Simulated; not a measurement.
**VC (doublet): PBE, r2SCAN, PBE0, B3LYP, wB97M-V, B2PLYP, RPA-PBE over vertical spin and charge gaps, def2-SVP**

How well do these functionals follow the top wave-function level for VC (doublet) over vertical spin and charge gaps?

Program: an electronic-structure code, Gaussian basis. Level of theory: def2-SVP, all electrons in the functionals, frozen cores in the correlation of double hybrids and RPA. These are calculated values, not measurements.

The runs, in order: PBE, r2SCAN, PBE0, B3LYP, wB97M-V, B2PLYP, RPA-PBE, at charge 0, doublet; charge 0, quartet; charge 1, singlet; charge 1, triplet.

13 further runs of the same task are left out: 8 for a known fault of the program, 5 set aside as unsound or not needed. Runs told in other sessions of the task aren't counted.

## (1) The geometry

The geometry is a PBE0/def2-TZVP stationary point (not a proven minimum).

2 atoms, charge 0, spin multiplicity 2.

Atoms are counted from 1 here; the program's logs count them from 0.

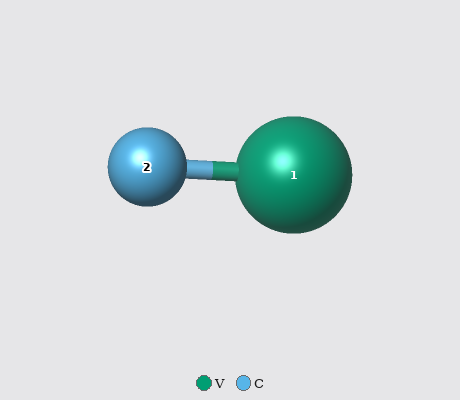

The structure; vanadium teal, carbon blue; atoms are numbered from 1 in the order of the file.

No dispersion term is added; wB97M-V holds VV10 nonlocal correlation. B3LYP takes the VWN-RPA correlation.

The geometry shown and the zero of energy belong to the point charge 0, doublet. The yardstick, RCCSDTQ, and other wave-function levels (R restricted, U unrestricted, valence and pair active spaces) come from earlier runs.

## (2) PBE, charge 0, doublet

The input, in.yaml:

```yaml
crystal:
  periodic: [false, false, false]
  atoms:
    - {symbol: V, position_ang: [0.000000, 0.000000, 0.000000]}
    - {symbol: C, position_ang: [0.000000, 0.000000, 1.571600]}
basis:
  gaussian: {orbitals: def2-SVP}
magnetization: {spin_polarized: true, initial_magnetization: 1}
hamiltonian: {xc: {name: PBE}}
output: {orbitals: {seedname: orbitals}}
```

Started as:

```bash
dft run in.yaml --threads 1 --pin off --events-out ev --progress --plain --max-ram 2816MiB --backend cpu
```

What it wrote (excerpt; [...] marks lines left out):

```text
Functional definition: PBE
  name "PBE"
  cite "Perdew, Burke & Ernzerhof, Phys. Rev. Lett. 77, 3865 (1996) doi:10.1103/PhysRevLett.77.3865"
  parent pbe
[...]
540 factors; their error is unknown
[...]
mean field -26706.94790215 eV, -981.4622327844 hartree, gradient 7.7e-6 eV, S^2 1.073689; 9 other end points of the search recorded, 0 dependent functions left out
reference -26706.94795848 eV, -981.4622348548 hartree; 15, 14 occupied and 30, 31 virtual orbitals, 540 factors
Total energy: -26706.94795848 eV, -981.4622348548 hartree
```

Wall time 17 s (1 thread of AMD EPYC 7R13, shared host).

From the report: ⟨S²⟩ of the determinant 1.074 (pure doublet: 0.75).

## (3) PBE, charge 0, quartet

Edit in.yaml of step 2 so:

```diff
@@ -7,3 +7,3 @@
   gaussian: {orbitals: def2-SVP}
-magnetization: {spin_polarized: true, initial_magnetization: 1}
+magnetization: {spin_polarized: true, initial_magnetization: 3}
 hamiltonian: {xc: {name: PBE}}
```

Launched as before.

What it wrote (excerpt; [...] marks lines left out):

```text
Functional definition: PBE
  name "PBE"
  cite "Perdew, Burke & Ernzerhof, Phys. Rev. Lett. 77, 3865 (1996) doi:10.1103/PhysRevLett.77.3865"
  parent pbe
[...]
540 factors; their error is unknown
[...]
mean field -26706.74881353 eV, -981.4549164125 hartree, gradient 4.0e-6 eV, S^2 3.774079; 8 other end points of the search recorded, 0 dependent functions left out
reference -26706.74886714 eV, -981.4549183827 hartree; 16, 13 occupied and 29, 32 virtual orbitals, 540 factors
Total energy: -26706.74886714 eV, -981.4549183827 hartree
```

Wall time 4.9 s (1 thread of AMD EPYC 7R13, shared host).

From the report: ⟨S²⟩ of the determinant 3.774 (pure quartet: 3.75).

From charge 0, doublet: +4.6 kcal/mol.

## (4) PBE, charge 1, singlet

Edit in.yaml of step 3 so:

```diff
@@ -7,3 +7,4 @@
   gaussian: {orbitals: def2-SVP}
-magnetization: {spin_polarized: true, initial_magnetization: 3}
+total_charge: 1
+magnetization: {spin_polarized: true, initial_magnetization: 0}
 hamiltonian: {xc: {name: PBE}}
```

Same command.

What it wrote (excerpt; [...] marks lines left out):

```text
Functional definition: PBE
  name "PBE"
  cite "Perdew, Burke & Ernzerhof, Phys. Rev. Lett. 77, 3865 (1996) doi:10.1103/PhysRevLett.77.3865"
  parent pbe
[...]
540 factors; their error is unknown
[...]
mean field -26699.86663068 eV, -981.2020008579 hartree, gradient 4.4e-6 eV, S^2 0.577152; 17 other end points of the search recorded, 0 dependent functions left out
reference -26699.86666421 eV, -981.2020020900 hartree; 14, 14 occupied and 31, 31 virtual orbitals, 540 factors
Total energy: -26699.86666421 eV, -981.2020020900 hartree
```

Run time: 11 s. Hardware: 1 thread of AMD EPYC 7R13, shared host.

From the report: ⟨S²⟩ of the determinant 0.577 (pure singlet: 0.00). The determinant of PBE (⟨S²⟩ 0.58) is far from a pure spin state, so its energy mixes those of several spin states; that is harmless only where they are near-degenerate.

From charge 0, doublet: +163.3 kcal/mol.

## (5) PBE, charge 1, triplet

Edit in.yaml of step 4 so:

```diff
@@ -8,3 +8,3 @@
 total_charge: 1
-magnetization: {spin_polarized: true, initial_magnetization: 0}
+magnetization: {spin_polarized: true, initial_magnetization: 2}
 hamiltonian: {xc: {name: PBE}}
```

Same command.

What it wrote (excerpt; [...] marks lines left out):

```text
Functional definition: PBE
  name "PBE"
  cite "Perdew, Burke & Ernzerhof, Phys. Rev. Lett. 77, 3865 (1996) doi:10.1103/PhysRevLett.77.3865"
  parent pbe
[...]
540 factors; their error is unknown
[...]
mean field -26699.92057896 eV, -981.2039834207 hartree, gradient 1.4e-5 eV, S^2 2.013666; 11 other end points of the search recorded, 0 dependent functions left out
reference -26699.92060385 eV, -981.2039843352 hartree; 15, 13 occupied and 30, 32 virtual orbitals, 540 factors
Total energy: -26699.92060385 eV, -981.2039843352 hartree
```

Wall time 6 s (1 thread of AMD EPYC 7R13, shared host).

From the report: ⟨S²⟩ of the determinant 2.014 (pure triplet: 2.00).

From charge 0, doublet: +162.1 kcal/mol.

## (6) r2SCAN, charge 0, doublet

The input, in.yaml:

```yaml
crystal:
  periodic: [false, false, false]
  atoms:
    - {symbol: V, position_ang: [0.000000, 0.000000, 0.000000]}
    - {symbol: C, position_ang: [0.000000, 0.000000, 1.571600]}
basis:
  gaussian: {orbitals: def2-SVP}
magnetization: {spin_polarized: true, initial_magnetization: 1}
hamiltonian: {xc: {name: r2SCAN}}
```

Launched as before.

What it wrote (excerpt; [...] marks lines left out):

```text
Functional definition: r2SCAN
  name "r2SCAN"
  cite "Furness, Kaplan, Ning, Perdew & Sun, J. Phys. Chem. Lett. 11, 8208 (2020) doi:10.1021/acs.jpclett.0c02405"
  cite "Furness, Kaplan, Ning, Perdew & Sun, J. Phys. Chem. Lett. 11, 9248 (2020) doi:10.1021/acs.jpclett.0c03077"
  parent r2scan
[...]
540 factors; their error is unknown
[...]
mean field -26712.77336006 eV, -981.6763144141 hartree, gradient 1.8e-6 eV, S^2 1.324506; 15 other end points of the search recorded, 0 dependent functions left out
reference -26712.77338678 eV, -981.6763153961 hartree; 15, 14 occupied and 30, 31 virtual orbitals, 540 factors
Total energy: -26712.77338678 eV, -981.6763153961 hartree
```

Wall time 25 s (1 thread of AMD EPYC 7R13, shared host).

From the report: ⟨S²⟩ of the determinant 1.325 (pure doublet: 0.75). The determinant of r2SCAN (⟨S²⟩ 1.32) is far from a pure spin state, so its energy mixes those of several spin states; that is harmless only where they are near-degenerate.

## (7) r2SCAN, charge 0, quartet

Edit in.yaml of step 6 so:

```diff
@@ -7,3 +7,3 @@
   gaussian: {orbitals: def2-SVP}
-magnetization: {spin_polarized: true, initial_magnetization: 1}
+magnetization: {spin_polarized: true, initial_magnetization: 3}
 hamiltonian: {xc: {name: r2SCAN}}
```

Same command.

What it wrote (excerpt; [...] marks lines left out):

```text
Functional definition: r2SCAN
  name "r2SCAN"
  cite "Furness, Kaplan, Ning, Perdew & Sun, J. Phys. Chem. Lett. 11, 8208 (2020) doi:10.1021/acs.jpclett.0c02405"
  cite "Furness, Kaplan, Ning, Perdew & Sun, J. Phys. Chem. Lett. 11, 9248 (2020) doi:10.1021/acs.jpclett.0c03077"
  parent r2scan
[...]
540 factors; their error is unknown
[...]
mean field -26712.77163368 eV, -981.6762509708 hartree, gradient 1.6e-5 eV, S^2 3.809372; 5 other end points of the search recorded, 0 dependent functions left out
reference -26712.77166333 eV, -981.6762520603 hartree; 16, 13 occupied and 29, 32 virtual orbitals, 540 factors
Total energy: -26712.77166333 eV, -981.6762520603 hartree
```

It took 6.5 s on 1 thread of AMD EPYC 7R13, shared host.

From the report: ⟨S²⟩ of the determinant 3.809 (pure quartet: 3.75).

From charge 0, doublet: 0.0 kcal/mol.

## (8) r2SCAN, charge 1, singlet

Edit in.yaml of step 7 so:

```diff
@@ -7,3 +7,5 @@
   gaussian: {orbitals: def2-SVP}
-magnetization: {spin_polarized: true, initial_magnetization: 3}
+total_charge: 1
+magnetization: {spin_polarized: true, initial_magnetization: 0}
 hamiltonian: {xc: {name: r2SCAN}}
+output: {forces: true}
```

Same command.

What it wrote (excerpt; [...] marks lines left out):

```text
Functional definition: r2SCAN
  name "r2SCAN"
  cite "Furness, Kaplan, Ning, Perdew & Sun, J. Phys. Chem. Lett. 11, 8208 (2020) doi:10.1021/acs.jpclett.0c02405"
  cite "Furness, Kaplan, Ning, Perdew & Sun, J. Phys. Chem. Lett. 11, 9248 (2020) doi:10.1021/acs.jpclett.0c03077"
  parent r2scan
[...]
540 factors; their error is unknown
[...]
mean field -26705.71425020 eV, -981.4168969114 hartree, gradient 3.6e-6 eV, S^2 1.175394; 16 other end points of the search recorded, 0 dependent functions left out
[...]
reference -26705.71425793 eV, -981.4168971956 hartree; 14, 14 occupied and 31, 31 virtual orbitals, 540 factors
Total energy: -26705.71425793 eV, -981.4168971956 hartree
Atom 0 at     0.000000     0.000000     0.000000 Å, force    -0.000000     0.000000    -2.541429 eV/Å
Atom 1 at     0.000000     0.000000     1.571600 Å, force     0.000000    -0.000000     2.541429 eV/Å
Dipole moment:     0.000000     0.000000    -0.840855 e Å
```

It took 26 s on 1 thread of AMD EPYC 7R13, shared host.

From the report: ⟨S²⟩ of the determinant 1.175 (pure singlet: 0.00). The determinant of r2SCAN (⟨S²⟩ 1.18) is far from a pure spin state, so its energy mixes those of several spin states; that is harmless only where they are near-degenerate.

From charge 0, doublet: +162.8 kcal/mol.

## (9) r2SCAN, charge 1, triplet

Edit in.yaml of step 8 so:

```diff
@@ -8,3 +8,3 @@
 total_charge: 1
-magnetization: {spin_polarized: true, initial_magnetization: 0}
+magnetization: {spin_polarized: true, initial_magnetization: 2}
 hamiltonian: {xc: {name: r2SCAN}}
```

Launched as before.

What it wrote (excerpt; [...] marks lines left out):

```text
Functional definition: r2SCAN
  name "r2SCAN"
  cite "Furness, Kaplan, Ning, Perdew & Sun, J. Phys. Chem. Lett. 11, 8208 (2020) doi:10.1021/acs.jpclett.0c02405"
  cite "Furness, Kaplan, Ning, Perdew & Sun, J. Phys. Chem. Lett. 11, 9248 (2020) doi:10.1021/acs.jpclett.0c03077"
  parent r2scan
[...]
540 factors; their error is unknown
[...]
mean field -26705.93394863 eV, -981.4249706801 hartree, gradient 2.6e-5 eV, S^2 2.035233; 3 other end points of the search recorded, 0 dependent functions left out
[...]
reference -26705.93395688 eV, -981.4249709832 hartree; 15, 13 occupied and 30, 32 virtual orbitals, 540 factors
Total energy: -26705.93395688 eV, -981.4249709832 hartree
Atom 0 at     0.000000     0.000000     0.000000 Å, force    -0.000000     0.000000    -1.242756 eV/Å
Atom 1 at     0.000000     0.000000     1.571600 Å, force     0.000000    -0.000000     1.242756 eV/Å
Dipole moment:     0.000000     0.000000    -0.846481 e Å
```

Wall time 3.6 s (1 thread of AMD EPYC 7R13, shared host).

From the report: ⟨S²⟩ of the determinant 2.035 (pure triplet: 2.00).

From charge 0, doublet: +157.7 kcal/mol.

## (10) PBE0, charge 0, doublet

The input, in.yaml:

```yaml
crystal:
  periodic: [false, false, false]
  atoms:
    - {symbol: V, position_ang: [0.000000, 0.000000, 0.000000]}
    - {symbol: C, position_ang: [0.000000, 0.000000, 1.571600]}
basis:
  gaussian: {orbitals: def2-SVP}
magnetization: {spin_polarized: true, initial_magnetization: 1}
hamiltonian: {xc: {name: PBE0}}
output: {orbitals: {seedname: orbitals}}
```

Launched as before.

What it wrote (excerpt; [...] marks lines left out):

```text
Functional definition: PBE0
  name "PBE0"
  cite "Adamo & Barone, J. Chem. Phys. 110, 6158 (1999) doi:10.1063/1.478522"
  cite "Perdew, Burke & Ernzerhof, Phys. Rev. Lett. 77, 3865 (1996) doi:10.1103/PhysRevLett.77.3865"
  parent pbe
[...]
496 factors; integrals over basis functions are off by at most 1.7e-3 eV
[...]
mean field -26706.84291092 eV, -981.4583744279 hartree, gradient 6.4e-6 eV, S^2 1.388761; 13 other end points of the search recorded, 0 dependent functions left out
reference -26706.84295367 eV, -981.4583759990 hartree; 15, 14 occupied and 30, 31 virtual orbitals, 496 factors
Total energy: -26706.84295367 eV, -981.4583759990 hartree
```

Run time: 8.5 s. Hardware: 1 thread of AMD EPYC 7R13, shared host.

From the report: ⟨S²⟩ of the determinant 1.389 (pure doublet: 0.75). The determinant of PBE0 (⟨S²⟩ 1.39) is far from a pure spin state, so its energy mixes those of several spin states; that is harmless only where they are near-degenerate.

Orbitals, density, ELF and potential are computed afterwards from the orbital file.

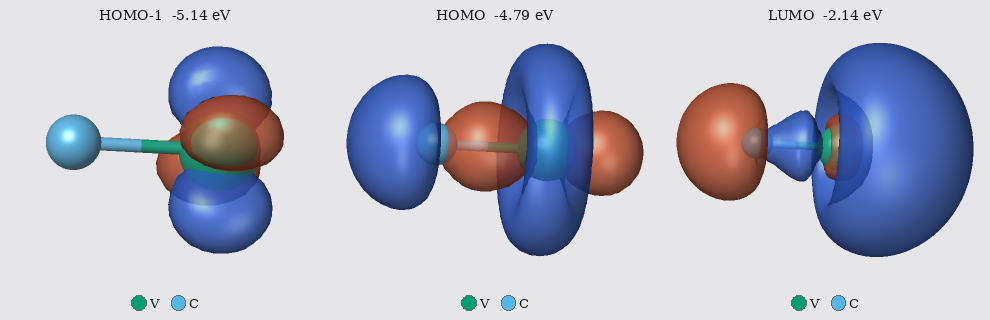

Frontier orbitals at PBE0/def2-SVP (alpha spin); each surface holds 70 % of the orbital's density, blue and red mark the sign.

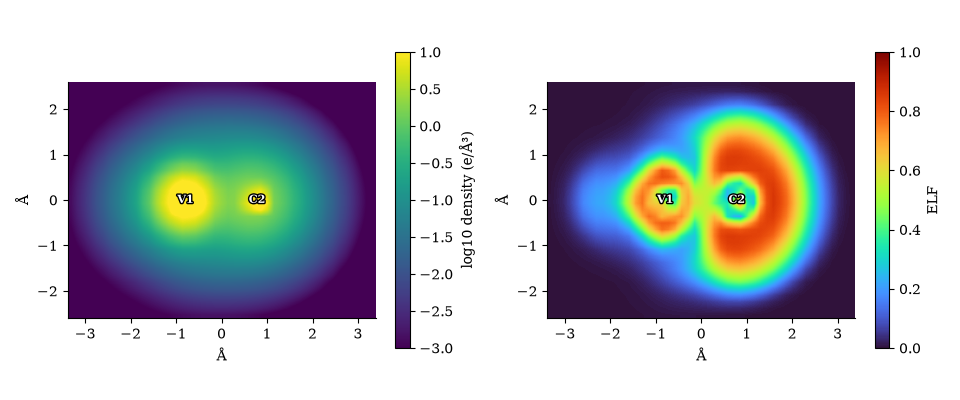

Density (left) and ELF (right) in a plane through or near 2 of the atoms.

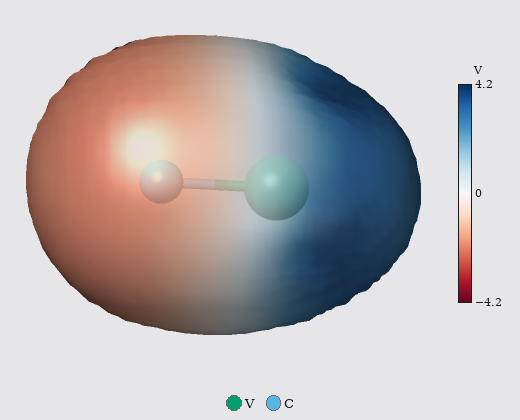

The potential that a unit positive charge feels on the 0.002 e/bohr³ surface, from -2.12 V near C2 to 4.20 V near V1.

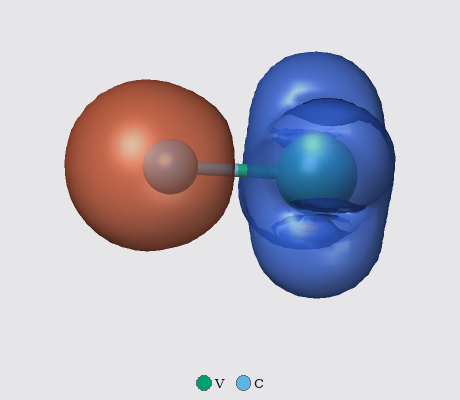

Spin density at ±0.07 e/Å³ (alpha excess blue, beta excess red).

## (11) PBE0, charge 0, quartet

Edit in.yaml of step 10 so:

```diff
@@ -7,3 +7,3 @@
   gaussian: {orbitals: def2-SVP}
-magnetization: {spin_polarized: true, initial_magnetization: 1}
+magnetization: {spin_polarized: true, initial_magnetization: 3}
 hamiltonian: {xc: {name: PBE0}}
```

The command is unchanged.

What it wrote (excerpt; [...] marks lines left out):

```text
Functional definition: PBE0
  name "PBE0"
  cite "Adamo & Barone, J. Chem. Phys. 110, 6158 (1999) doi:10.1063/1.478522"
  cite "Perdew, Burke & Ernzerhof, Phys. Rev. Lett. 77, 3865 (1996) doi:10.1103/PhysRevLett.77.3865"
  parent pbe
[...]
496 factors; integrals over basis functions are off by at most 1.7e-3 eV
[...]
mean field -26706.76165420 eV, -981.4553882986 hartree, gradient 1.9e-5 eV, S^2 3.845507; 2 other end points of the search recorded, 0 dependent functions left out
reference -26706.76169526 eV, -981.4553898077 hartree; 16, 13 occupied and 29, 32 virtual orbitals, 496 factors
Total energy: -26706.76169526 eV, -981.4553898077 hartree
```

It took 1.9 s on 1 thread of AMD EPYC 7R13, shared host.

From the report: ⟨S²⟩ of the determinant 3.846 (pure quartet: 3.75).

From charge 0, doublet: +1.9 kcal/mol.

## (12) PBE0, charge 1, singlet

The input, in.yaml:

```yaml
crystal:
  periodic: [false, false, false]
  atoms:
    - {symbol: V, position_ang: [0.000000, 0.000000, 0.000000]}
    - {symbol: C, position_ang: [0.000000, 0.000000, 1.571600]}
basis:
  gaussian: {orbitals: def2-SVP}
total_charge: 1
magnetization: {spin_polarized: true, initial_magnetization: 0}
hamiltonian: {xc: {name: PBE0}}
output: {forces: true, orbitals: {seedname: orbitals}}
```

Same command.

What it wrote (excerpt; [...] marks lines left out):

```text
Functional definition: PBE0
  name "PBE0"
  cite "Adamo & Barone, J. Chem. Phys. 110, 6158 (1999) doi:10.1063/1.478522"
  cite "Perdew, Burke & Ernzerhof, Phys. Rev. Lett. 77, 3865 (1996) doi:10.1103/PhysRevLett.77.3865"
  parent pbe
[...]
496 factors; integrals over basis functions are off by at most 1.7e-3 eV
[...]
mean field -26699.77023447 eV, -981.1984583627 hartree, gradient 8.7e-7 eV, S^2 1.192329; 11 other end points of the search recorded, 0 dependent functions left out
[...]
reference -26699.77025289 eV, -981.1984590394 hartree; 14, 14 occupied and 31, 31 virtual orbitals, 496 factors
Total energy: -26699.77025289 eV, -981.1984590394 hartree
Atom 0 at     0.000000     0.000000     0.000000 Å, force     0.000000     0.000000    -2.025778 eV/Å
Atom 1 at     0.000000     0.000000     1.571600 Å, force    -0.000000    -0.000000     2.025778 eV/Å
Dipole moment:     0.000000     0.000000    -0.828497 e Å
```

Run time: 11 s. Hardware: 1 thread of AMD EPYC 7R13, shared host.

From the report: ⟨S²⟩ of the determinant 1.192 (pure singlet: 0.00). The determinant of PBE0 (⟨S²⟩ 1.19) is far from a pure spin state, so its energy mixes those of several spin states; that is harmless only where they are near-degenerate.

From charge 0, doublet: +163.1 kcal/mol.

## (13) PBE0, charge 1, triplet

Edit in.yaml of step 12 so:

```diff
@@ -8,3 +8,3 @@
 total_charge: 1
-magnetization: {spin_polarized: true, initial_magnetization: 0}
+magnetization: {spin_polarized: true, initial_magnetization: 2}
 hamiltonian: {xc: {name: PBE0}}
```

Same command.

What it wrote (excerpt; [...] marks lines left out):

```text
Functional definition: PBE0
  name "PBE0"
  cite "Adamo & Barone, J. Chem. Phys. 110, 6158 (1999) doi:10.1063/1.478522"
  cite "Perdew, Burke & Ernzerhof, Phys. Rev. Lett. 77, 3865 (1996) doi:10.1103/PhysRevLett.77.3865"
  parent pbe
[...]
496 factors; integrals over basis functions are off by at most 1.7e-3 eV
[...]
mean field -26699.97403960 eV, -981.2059480628 hartree, gradient 1.9e-5 eV, S^2 2.072791; 3 other end points of the search recorded, 0 dependent functions left out
[...]
reference -26699.97405856 eV, -981.2059487598 hartree; 15, 13 occupied and 30, 32 virtual orbitals, 496 factors
Total energy: -26699.97405856 eV, -981.2059487598 hartree
Atom 0 at     0.000000     0.000000     0.000000 Å, force     0.000000     0.000000    -0.760942 eV/Å
Atom 1 at     0.000000     0.000000     1.571600 Å, force    -0.000000    -0.000000     0.760942 eV/Å
Dipole moment:     0.000000     0.000000    -0.829367 e Å
```

It took 2 s on 1 thread of AMD EPYC 7R13, shared host.

From the report: ⟨S²⟩ of the determinant 2.073 (pure triplet: 2.00).

From charge 0, doublet: +158.4 kcal/mol.

[end of part 1 of 3]
